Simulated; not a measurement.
# GeH5OSi radical: a spread of methods and bases, part 2 of 2

Gaussian basis; the settings change from run to run. Earlier steps stand in the parts before.

## (6) RPA/pcseg-2

This run has a grid of angular degree 23, the search for lower states set to full.

The input, in.yaml:

```yaml
crystal:
  periodic: [false, false, false]
  atoms:
    - {symbol: Si, position_ang: [-0.641807, 1.076869, -0.417204]}
    - {symbol: O, position_ang: [-0.443449, -0.350860, 0.360579]}
    - {symbol: Ge, position_ang: [0.708830, -1.698828, 0.237356]}
    - {symbol: H, position_ang: [-1.400798, 0.885516, -1.681745]}
    - {symbol: H, position_ang: [0.676877, 1.686326, -0.747613]}
    - {symbol: H, position_ang: [-1.398039, 1.988519, 0.476397]}
    - {symbol: H, position_ang: [2.138520, -1.091494, 0.215287]}
    - {symbol: H, position_ang: [0.451965, -2.553147, 1.501143]}
basis:
  gaussian: {orbitals: pcseg-2, final_grid: {core_spheres: 8, valence_spheres: 7, degree: 23}}
magnetization: {spin_polarized: true, initial_magnetization: 1}
hamiltonian: {xc: {name: HF}}
correlation: {method: rpa}
scf: {lower_state_search: full}
```

Command:

```console
$ dft run in.yaml --threads 4 --pin off --events-out ev --progress --plain --max-ram 10444MiB
```

Standard output:

```text
Functional definition: HF
  name "HF"
  cite "Fock, Z. Phys. 61, 126 (1930) doi:10.1007/BF01340294"
  parent pbe
  exchange = exact_x
  correlation = 0
1076 factors; integrals over basis functions are off by at most 8.9e-4 eV
mean field evaluation 1: about -66450.8522 eV, gradient 2.8e1 eV
mean field evaluation 2: about -66450.8605 eV, gradient 2.8e1 eV
mean field evaluation 4: about -66454.3164 eV, gradient 2.8e0 eV
mean field evaluation 8: about -66454.4076 eV, gradient 2.5e-3 eV
mean field evaluation 16: about -66444.4740 eV, gradient 3.8e1 eV
mean field evaluation 32: about -66454.1775 eV, gradient 3.0e0 eV
mean field -66454.40756563 eV, -2442.1544336218 hartree, gradient 6.0e-6 eV, S^2 0.754817; 3 other end points of the search recorded, 0 dependent functions left out
15 core orbitals not correlated: weight in the atoms' cores, before any rotation towards them, 1.000 or more for the frozen orbitals, at most 0.000 for the correlated occupied ones
reference -66454.40756563 eV, -2442.1544336218 hartree; 15, 14 occupied and 147, 148 virtual orbitals, 1076 factors
Total energy: -66472.21186101 eV, -2442.8087294086 hartree
```

Wall time 6.5 s (4 threads of Intel Xeon Platinum 8259CL at 2.50GHz, shared host); peak memory 0.47 GiB.

⟨S²⟩ 0.755.

## (7) LC-wPBE/aug-cc-pVTZ

Options: atoms shaken by 0.15 Å, finite nuclei.

The input, in.yaml:

```yaml
crystal:
  periodic: [false, false, false]
  atoms:
    - {symbol: Si, position_ang: [-0.611263, 1.056389, -0.639107]}
    - {symbol: O, position_ang: [-0.510716, -0.283137, 0.432560]}
    - {symbol: Ge, position_ang: [0.918242, -1.622261, 0.242966]}
    - {symbol: H, position_ang: [-1.146780, 0.826126, -1.707363]}
    - {symbol: H, position_ang: [0.595199, 1.675046, -0.845551]}
    - {symbol: H, position_ang: [-1.531245, 2.058585, 0.472855]}
    - {symbol: H, position_ang: [2.047043, -1.029993, 0.156815]}
    - {symbol: H, position_ang: [0.489010, -2.373603, 1.812137]}
basis:
  gaussian: {orbitals: aug-cc-pVTZ, nuclear_model: gaussian}
magnetization: {spin_polarized: true, initial_magnetization: 1}
hamiltonian: {xc: {name: LC-wPBE}}
```

Same command.

Standard output, cut to the lines that bear on the results:

```text
Functional definition: LC-wPBE
  name "LC-wPBE"
  cite "Vydrov & Scuseria, J. Chem. Phys. 125, 234109 (2006) doi:10.1063/1.2409292"
  cite "Heyd & Scuseria, J. Chem. Phys. 120, 7274 (2004) doi:10.1063/1.1668634"
  cite "Ernzerhof & Perdew, J. Chem. Phys. 109, 3313 (1998) doi:10.1063/1.476928"
  cite "Perdew, Burke & Ernzerhof, Phys. Rev. Lett. 77, 3865 (1996) doi:10.1103/PhysRevLett.77.3865"
  parent pbe
[...]
1308 factors; their error is unknown
605 factors; integrals over basis functions are off by at most 3.4e-5 eV
[...]
mean field -66511.86585402 eV, -2444.2659867735 hartree, gradient 8.0e-5 eV, S^2 0.754302; 0 other end points of the search recorded, 0 dependent functions left out
reference -66511.86585404 eV, -2444.2659867739 hartree; 30, 29 occupied and 240, 241 virtual orbitals, 1308 factors
Total energy: -66511.86585404 eV, -2444.2659867739 hartree
```

Run time: 7 s. Hardware: 4 threads of Intel Xeon Platinum 8259CL at 2.50GHz, shared host; peak memory 0.82 GiB.

⟨S²⟩ 0.754.

## (8) BLYP/cc-pVDZ

Options: density fitting with def2-universal-jkfit, the search for lower states set to full.

The input, in.yaml:

```yaml
crystal:
  periodic: [false, false, false]
  atoms:
    - {symbol: Si, position_ang: [-0.641807, 1.076869, -0.417204]}
    - {symbol: O, position_ang: [-0.443449, -0.350860, 0.360579]}
    - {symbol: Ge, position_ang: [0.708830, -1.698828, 0.237356]}
    - {symbol: H, position_ang: [-1.400798, 0.885516, -1.681745]}
    - {symbol: H, position_ang: [0.676877, 1.686326, -0.747613]}
    - {symbol: H, position_ang: [-1.398039, 1.988519, 0.476397]}
    - {symbol: H, position_ang: [2.138520, -1.091494, 0.215287]}
    - {symbol: H, position_ang: [0.451965, -2.553147, 1.501143]}
basis:
  gaussian: {orbitals: cc-pVDZ, fitting: {mean_field: def2-universal-jkfit}}
magnetization: {spin_polarized: true, initial_magnetization: 1}
hamiltonian: {xc: {name: BLYP}}
scf: {lower_state_search: full}
output: {forces: true}
```

The command is unchanged.

Standard output, cut to the lines that bear on the results:

```text
Functional definition: BLYP
  name "BLYP"
  cite "Becke, Phys. Rev. A 38, 3098 (1988) doi:10.1103/PhysRevA.38.3098"
  cite "Lee, Yang & Parr, Phys. Rev. B 37, 785 (1988) doi:10.1103/PhysRevB.37.785"
[...]
561 factors; integrals over basis functions are off by at most 3.7e-1 eV
[...]
mean field -66523.94277301 eV, -2444.7098053602 hartree, gradient 6.9e-5 eV, S^2 0.750922; 3 other end points of the search recorded, 0 dependent functions left out
[...]
reference -66523.94313567 eV, -2444.7098186875 hartree; 30, 29 occupied and 54, 55 virtual orbitals, 561 factors
Total energy: -66523.94313567 eV, -2444.7098186875 hartree
Atom 0 at    -0.641807     1.076869    -0.417204 Å, force    -0.192463     1.448627    -0.799149 eV/Å
Atom 1 at    -0.443449    -0.350860     0.360579 Å, force    -0.587797    -0.751358     1.063258 eV/Å
Atom 2 at     0.708830    -1.698828     0.237356 Å, force     0.525145    -1.048085    -0.508154 eV/Å
Atom 3 at    -1.400798     0.885516    -1.681745 Å, force    -0.196065    -0.027603    -0.305056 eV/Å
Atom 4 at     0.676877     1.686326    -0.747613 Å, force     0.301588     0.183642    -0.088309 eV/Å
Atom 5 at    -1.398039     1.988519     0.476397 Å, force    -0.187292     0.217295     0.219241 eV/Å
Atom 6 at     2.138520    -1.091494     0.215287 Å, force     0.395347     0.164578     0.043960 eV/Å
Atom 7 at     0.451965    -2.553147     1.501143 Å, force    -0.058462    -0.187096     0.374208 eV/Å
Dipole moment:     0.129770    -0.084957    -0.052616 e Å
```

It took 2.1 s on 4 threads of Intel Xeon Platinum 8259CL at 2.50GHz, shared host.

Largest force 1.666 eV/Å, dipole 0.79 D, ⟨S²⟩ 0.751.

## (9) CCSD(T)/STO-3G

Options: density fitting with cc-pVTZ-jkfit, a point charge of 1.00 e beside it.

Changes to in.yaml since step 8:

```diff
@@ -12,6 +12,5 @@
 basis:
-  gaussian: {orbitals: cc-pVDZ, fitting: {mean_field: def2-universal-jkfit}}
+  gaussian: {orbitals: STO-3G, fitting: {mean_field: cc-pVTZ-jkfit}, point_charges: [{charge: 1.00, position_ang: [5.913, -0.677, -0.793]}]}
 magnetization: {spin_polarized: true, initial_magnetization: 1}
-hamiltonian: {xc: {name: BLYP}}
-scf: {lower_state_search: full}
-output: {forces: true}
+hamiltonian: {xc: {name: HF}}
+correlation: {method: ccsd_t}
```

Same command.

Standard output, cut to the lines that bear on the results:

```text
Functional definition: HF
  name "HF"
  cite "Fock, Z. Phys. 61, 126 (1930) doi:10.1007/BF01340294"
  parent pbe
[...]
557 factors; integrals over basis functions are off by at most 1.8e-2 eV
[...]
mean field -65690.58342004 eV, -2414.0844140098 hartree, gradient 2.1e-6 eV, S^2 0.754030; 1 other end points of the search recorded, 0 dependent functions left out
determinant -65690.58342004 eV, -2414.0844140098 hartree, with singles and doubles -65694.65220498 eV, -2414.2339390985 hartree
determinant -65687.16237699 eV, -2413.9586929964 hartree, with singles and doubles -65690.78472378 eV, -2414.0918117857 hartree
15 core orbitals not correlated: weight in the atoms' cores, before any rotation towards them, 1.000 or more for the frozen orbitals, at most 0.000 for the correlated occupied ones
reference -65690.58342004 eV, -2414.0844140098 hartree; 15, 14 occupied and 7, 8 virtual orbitals, 557 factors
second order -3.06901741 eV of doubles, -0.00000000 eV of singles
cycle   1  -4.06842626 eV  change    3.6e-4 eV  update   1.6e-3
[...]
cycle   7  -4.06903225 eV  change   -1.7e-5 eV  update   2.2e-5
perturbative correction -0.11961637 eV, -0.0043958206 hartree
Total energy: -65694.77206866 eV, -2414.2383440073 hartree
```

It took 0.7 s on 4 threads of Intel Xeon Platinum 8259CL at 2.50GHz, shared host.

⟨S²⟩ 0.754, T1 0.018.

## (10) PBE/def2-SVPD

Options: atoms shaken by 0.15 Å, D3(BJ) with three-body dispersion, the search for lower states set to light.

The input, in.yaml:

```yaml
crystal:
  periodic: [false, false, false]
  atoms:
    - {symbol: Si, position_ang: [-0.727278, 1.156826, -0.324928]}
    - {symbol: O, position_ang: [-0.570561, -0.441233, 0.240343]}
    - {symbol: Ge, position_ang: [0.744236, -1.817305, 0.308630]}
    - {symbol: H, position_ang: [-1.057359, 0.890248, -1.725623]}
    - {symbol: H, position_ang: [0.825806, 1.793593, -0.731535]}
    - {symbol: H, position_ang: [-1.139418, 1.828203, 0.704868]}
    - {symbol: H, position_ang: [2.252710, -1.134528, 0.196881]}
    - {symbol: H, position_ang: [0.424540, -2.640818, 1.561536]}
basis:
  gaussian: {orbitals: def2-SVPD}
magnetization: {spin_polarized: true, initial_magnetization: 1}
hamiltonian: {xc: {name: PBE}, dispersion: d3bjatm}
scf: {lower_state_search: light}
```

The command is unchanged.

Standard output:

```text
Functional definition: PBE
  name "PBE"
  cite "Perdew, Burke & Ernzerhof, Phys. Rev. Lett. 77, 3865 (1996) doi:10.1103/PhysRevLett.77.3865"
  parent pbe
  parameter kappa = 0.804
  parameter beta = 0.06672455060314922
  exchange = pbe_x(kappa = kappa, mu = beta*pi^2/3)
  correlation = pbe_c(beta = beta)
1142 factors; their error is unknown
mean field evaluation 1: about -66488.7304 eV, gradient 4.6e1 eV
mean field evaluation 2: about -66364.6628 eV, gradient 1.4e2 eV
mean field evaluation 4: about -66496.1668 eV, gradient 1.1e1 eV
mean field evaluation 8: about -66496.7294 eV, gradient 7.2e-2 eV
mean field evaluation 16: about -66496.6984 eV, gradient 3.8e-5 eV
mean field -66496.69838255 eV, -2443.7085924776 hartree, gradient 3.8e-5 eV, S^2 0.751389; 0 other end points of the search recorded, 0 dependent functions left out
reference -66496.69842840 eV, -2443.7085941628 hartree; 30, 29 occupied and 95, 96 virtual orbitals, 1142 factors
Total energy: -66496.84122233 eV, -2443.7138417426 hartree
```

Run time: 1.4 s. Hardware: 4 threads of Intel Xeon Platinum 8259CL at 2.50GHz, shared host.

⟨S²⟩ 0.751.

## (11) The runs in one table

```tsv
level	charge	multiplicity	geometry	functions	energy (eV)	time
PBE/6-31G*	0	2	shaken, point charge	79	-66500.715	4 s
B2GP-PLYP/def2-mTZVP	0	2	relaxed	97	-66503.813	3.9 s
wB97M-V/def2-SVP	0	4	shaken, point charge	89	-66499.253	9 s
r2SCANh/aug-cc-pVTZ	1	1	shaken	270	-66511.203	5.5 s
RPA/pcseg-2	0	2	relaxed	177	-66472.212	6.5 s
LC-wPBE/aug-cc-pVTZ	0	2	shaken	270	-66511.866	7 s
BLYP/cc-pVDZ	0	2	relaxed	84	-66523.943	2.1 s
CCSD(T)/STO-3G	0	2	relaxed, point charge	37	-65694.772	0.7 s
PBE/def2-SVPD	0	2	shaken	125	-66496.841	1.4 s
```

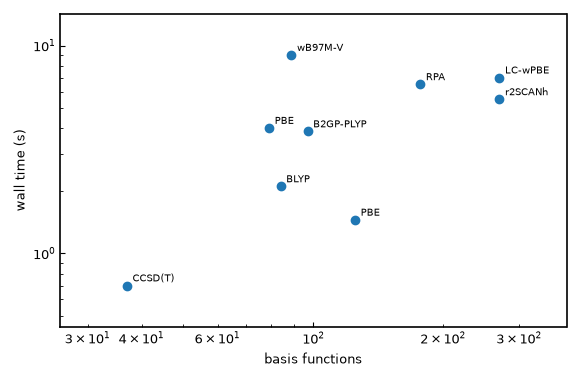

Wall time against the number of basis functions (shared host).

## (12) Summary of results

This closing draws on all 2 parts.

| quantity | value |
| --- | --- |
| runs | 9 |
| quickest | CCSD(T)/STO-3G, 0.7 s |
| slowest | wB97M-V/def2-SVP, 9 s |
| spread of total energies, same state and geometry | 51.7 eV |
| dipole, same state and geometry | 0.79 to 1.10 D |

What this shows: Run time spans a factor of 13, from CCSD(T)/STO-3G to wB97M-V/def2-SVP. The jobs differ in tasks and options as well as level. The totals spread over 52 eV; they can't be compared across methods or bases. At the PBE0-D4/def2-TZVP geometry and in the same state, runs without warnings or point charges leave forces up to 1.67 eV/Å (BLYP/cc-pVDZ).
